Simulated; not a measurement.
# CH₅BN₂O: inputs that go wrong

3 inputs were typed for CH₅BN₂O. Each is run as it stands; the log then has to tell whether the result can be used.

Method: the settings change from run to run; program: unnamed code, Gaussian basis.

### 1 The geometry

An earlier PBE0-D4 in a triple-zeta def2 set relaxation fixed the geometry.

SMILES `NBNC=O`, 10 atoms, charge 0, spin multiplicity 1.

Atoms are counted from 1 here; the program's logs count them from 0.

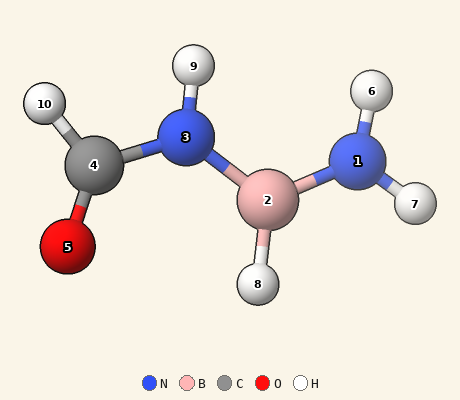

The structure; nitrogen blue, boron pink, carbon grey, oxygen red, hydrogen white; atoms are numbered from 1 in the order of the file.

### 2 Input 1

The input, in.yaml:

```yaml
crystal:
  periodic: [false, false, false]
  atoms:
    - {symbol: N, position_ang: [-0.247543, 2.370073, 3.378475]}
    - {symbol: B, position_ang: [-1.109850, 0.438061, 1.150629]}
    - {symbol: N, position_ang: [0.974290, -0.462296, -1.069535]}
    - {symbol: C, position_ang: [0.427786, -2.339274, -3.371888]}
    - {symbol: O, position_ang: [-1.876465, -3.525896, -3.890320]}
    - {symbol: H, position_ang: [1.776907, 3.234971, 3.598242]}
    - {symbol: H, position_ang: [-1.658581, 3.026472, 4.944992]}
    - {symbol: H, position_ang: [-3.557524, -0.476973, 1.064595]}
    - {symbol: H, position_ang: [3.059396, 0.299024, -1.025266]}
    - {symbol: H, position_ang: [2.394184, -2.676584, -4.773319]}
basis:
  gaussian: {orbitals: def2-TZVPP}
hamiltonian: {xc: {name: wB97X}}
output: {forces: true}
```

The run is started by

```console
> dft run in.yaml --threads 2 --pin off --events-out ev --progress --plain --max-ram 4352MiB
```

The log of the run (excerpt; [...] marks lines left out):

```text
Functional definition: wB97X
  name "wB97X"
  cite "Chai & Head-Gordon, J. Chem. Phys. 128, 084106 (2008) doi:10.1063/1.2834918"
  cite "Becke, J. Chem. Phys. 107, 8554 (1997) doi:10.1063/1.475007"
[...]
  # The coefficients of nought are those of the uniform gas.
[...]
      + exact_x_lr(omega)
[...]
      + integral(e_c_pw_opposite_spin*poly(b97_u_opposite, 1, cos1, cos2, cos3, cos4))
1105 factors; their error is unknown
277 factors; integrals over basis functions are off by at most 4.1e-5 eV
[...]
mean field -6770.31168820 eV, -248.8043654594 hartree, gradient 4.5e-6 eV, S^2 0.000000; 6 other end points of the search recorded, 0 dependent functions left out
[...]
reference -6770.31162963 eV, -248.8043633069 hartree; 19, 19 occupied and 206, 206 virtual orbitals, 1105 factors
Total energy: -6770.31162963 eV, -248.8043633069 hartree
Atom 0 at    -0.247543     2.370073     3.378475 Å, force     0.460325     2.050954     1.489443 eV/Å
Atom 1 at    -1.109850     0.438061     1.150629 Å, force    -1.082770    -0.631603     0.086560 eV/Å
Atom 2 at     0.974290    -0.462296    -1.069535 Å, force     2.556815     0.725841    -0.222507 eV/Å
Atom 3 at     0.427786    -2.339274    -3.371888 Å, force     0.750905    -0.496164    -1.042706 eV/Å
Atom 4 at    -1.876465    -3.525896    -3.890320 Å, force     1.535357     0.774709     0.321647 eV/Å
Atom 5 at     1.776907     3.234971     3.598242 Å, force    -3.002612    -1.325610    -0.046575 eV/Å
Atom 6 at    -1.658581     3.026472     4.944992 Å, force     2.292052    -1.030658    -2.083475 eV/Å
Atom 7 at    -3.557524    -0.476973     1.064595 Å, force     1.692272     0.695104     0.059195 eV/Å
Atom 8 at     3.059396     0.299024    -1.025266 Å, force    -3.047690    -1.132238    -0.096242 eV/Å
Atom 9 at     2.394184    -2.676584    -4.773319 Å, force    -2.154655     0.369666     1.534661 eV/Å
Dipole moment:     0.399697     0.955370     1.057608 e Å
```

Run time: 53 s. Hardware: 2 threads of Arm Neoverse N1, shared host; peak memory 0.57 GiB.

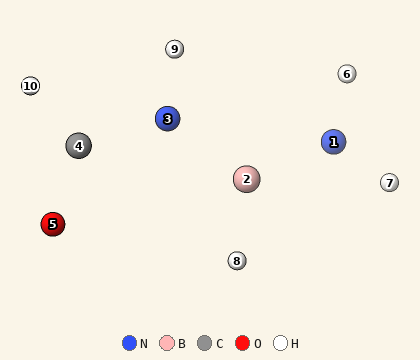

The geometry of this input.

Diagnosis: The run converged, but a converged run isn't a right one. The geometry is stretched to more than twice its size. The shortest distance is 2.21 Å (N1–H7), against 1.00 Å in the relaxed molecule. Its energy is no property of the relaxed molecule. Fix: use the relaxed coordinates.

### 3 Input 2

The input, in.yaml:

```yaml
crystal:
  periodic: [false, false, false]
  atoms:
    - {symbol: N, position_ang: [-0.247543, 2.370073, 3.378475]}
    - {symbol: B, position_ang: [-1.109850, 0.438061, 1.150629]}
    - {symbol: N, position_ang: [0.974290, -0.462296, -1.069535]}
    - {symbol: C, position_ang: [0.427786, -2.339274, -3.371888]}
    - {symbol: O, position_ang: [-1.876465, -3.525896, -3.890320]}
    - {symbol: H, position_ang: [1.776907, 3.234971, 3.598242]}
    - {symbol: H, position_ang: [-1.658581, 3.026472, 4.944992]}
    - {symbol: H, position_ang: [-3.557524, -0.476973, 1.064595]}
    - {symbol: H, position_ang: [3.059396, 0.299024, -1.025266]}
    - {symbol: H, position_ang: [2.394184, -2.676584, -4.773319]}
basis:
  gaussian: {orbitals: def2-mTZVP}
hamiltonian: {xc: {name: PBE}}
```

Launched as before.

The log of the run (excerpt; [...] marks lines left out):

```text
Functional definition: PBE
  name "PBE"
  cite "Perdew, Burke & Ernzerhof, Phys. Rev. Lett. 77, 3865 (1996) doi:10.1103/PhysRevLett.77.3865"
  parent pbe
[...]
1006 factors; their error is unknown
[...]
mean field -6772.82259860 eV, -248.8966397145 hartree, gradient 2.7e-6 eV, S^2 0.000000; 10 other end points of the search recorded, 0 dependent functions left out
reference -6772.82266590 eV, -248.8966421878 hartree; 19, 19 occupied and 96, 96 virtual orbitals, 1006 factors
Total energy: -6772.82266590 eV, -248.8966421878 hartree
```

Wall time 25 s (2 threads of Arm Neoverse N1, shared host).

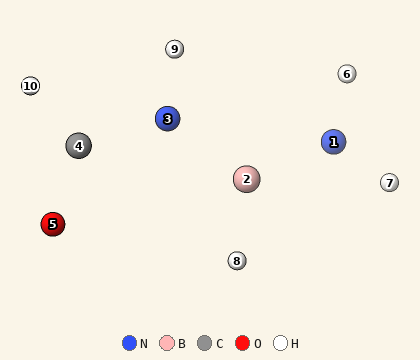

The geometry of this input.

What is wrong: The run converged, but a converged run isn't a right one. The geometry is stretched to more than twice its size. The shortest distance is 2.21 Å (N1–H7), against 1.00 Å in the relaxed molecule. Its energy is no property of the relaxed molecule. To mend it, use the relaxed coordinates.

### 4 Input 3

The input, in.yaml:

```yaml
crystal:
  periodic: [true, true, true]
  atoms:
    - {symbol: N, position_ang: [-0.112520, 1.077306, 1.535670]}
    - {symbol: B, position_ang: [-0.504477, 0.199119, 0.523013]}
    - {symbol: N, position_ang: [0.442859, -0.210135, -0.486152]}
    - {symbol: C, position_ang: [0.194448, -1.063307, -1.532676]}
    - {symbol: O, position_ang: [-0.852938, -1.602680, -1.768327]}
    - {symbol: H, position_ang: [0.807685, 1.470441, 1.635564]}
    - {symbol: H, position_ang: [-0.753900, 1.375669, 2.247724]}
    - {symbol: H, position_ang: [-1.617056, -0.216806, 0.483907]}
    - {symbol: H, position_ang: [1.390635, 0.135920, -0.466030]}
    - {symbol: H, position_ang: [1.088265, -1.216629, -2.169691]}
basis:
  gaussian: {orbitals: cc-pVDZ, final_grid: {core_spheres: 20, valence_spheres: 16, degree: 47}}
total_charge: 1
magnetization: {spin_polarized: true, initial_magnetization: 1}
hamiltonian: {xc: {name: B97}}
accuracy: high
output: {forces: true}
```

Same command.

The log of the run:

```text
Error: YAML parse error: error: line 2 column 3: crystal: missing field `lattice` (a structure is typed as `lattice` and `atoms`, a molecule's as `atoms` in Å alone, or read from a run's directory, `checkpoint`)
 --> <input>:2:3
  |
1 | crystal:
2 |   periodic: [true, true, true]
  |   ^ crystal: missing field `lattice` (a structure is typed as `lattice` and `atoms`, a molecule's as `atoms` in Å alone, or read from a run's directory, `checkpoint`)
3 |   atoms:
4 |     - {symbol: N, position_ang: [-0.112520, 1.077306, 1.535670]}
  |
```

Run time: 0.05 s. Hardware: 2 threads of Arm Neoverse N1, shared host.

Diagnosis: Refused before any calculation. The molecule is marked periodic without a cell. It also asks for charge 1 and multiplicity 2, another species or state than the molecule above. Fix: set periodic to false, or give a lattice, and set charge and spin to those of the species named.

### 5 Summary

| input | level | ended | cause | time |
| --- | --- | --- | --- | --- |
| 1 | wB97X/def2-TZVPP | converged | the geometry is stretched to more than twice its size | 53 s |
| 2 | PBE/def2-mTZVP | converged | the geometry is stretched to more than twice its size | 25 s |
| 3 | B97/cc-pVDZ | refused | the molecule is marked periodic without a cell | 0.05 s |

In words: 2 converged, 1 refused. A refusal costs next to no computing time. The dangerous case is the input that converges on a wrong geometry, charge, spin, basis or grid: often only a look at the input shows it.
